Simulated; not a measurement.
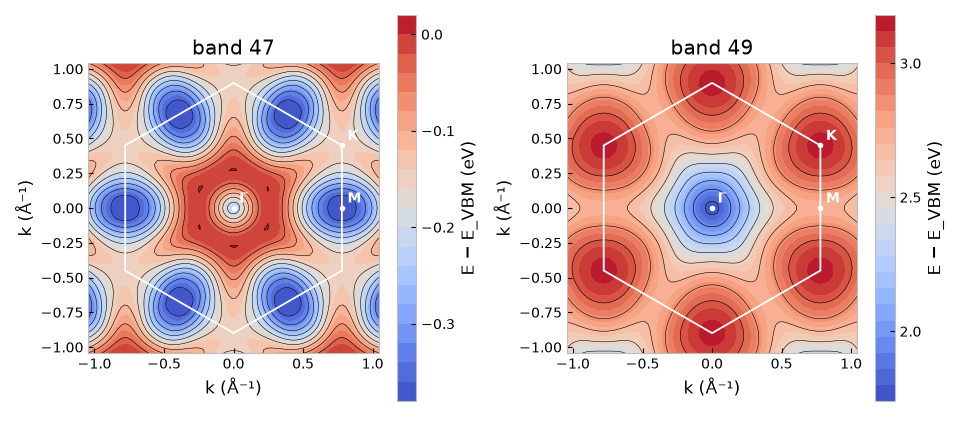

Two bands of a PbI$_{2}$ monolayer (space group of the slab cell P-3m1) over the plane of the sheet: the highest mostly filled and the lowest mostly empty one.

The calculation used an electronic-structure code, DFT PBE, spin-orbit coupling, plane waves, PAW; levels and slopes on a k mesh at the converged density. Non-magnetic. With an inversion centre and no moment every band is doubly degenerate; a pair is shown and named once. The levels come from a k mesh of 24×24×1 points. The geometry was not relaxed. The cell comes from a database of computed structures, not from a measurement.

Question: Give both levels and their distance at the named points.

Answer:
```
point  lower band (eV)  upper band (eV)  distance (eV)
    Γ            −0.23             1.77           2.00
    K            −0.14             3.15           3.29
    M            −0.38             2.74           3.12
```

Question: Where are the band edges of the whole zone?

Answer: The valence band has six equivalent maxima on the K–Γ line, principal masses 1.15 and 6.95 mₑ; the conduction band has one minimum at Γ, mass 0.33 mₑ in all directions. The gap is indirect, 1.77 eV at this level of theory (semilocal functionals give gaps that are too small, and can reorder valleys that lie close).

Cost: the run behind this (3 atoms in its input) took 9.5 min of wall time on one thread of Arm Neoverse V1, with a peak memory of 1.4 GiB. Command: `dft run input.yaml --threads 1 --pin off --max-ram 3072MiB --backend cpu --events-out ev --progress --plain --runs-dir out`. The host was shared, so the time is rough. The program was a development build.
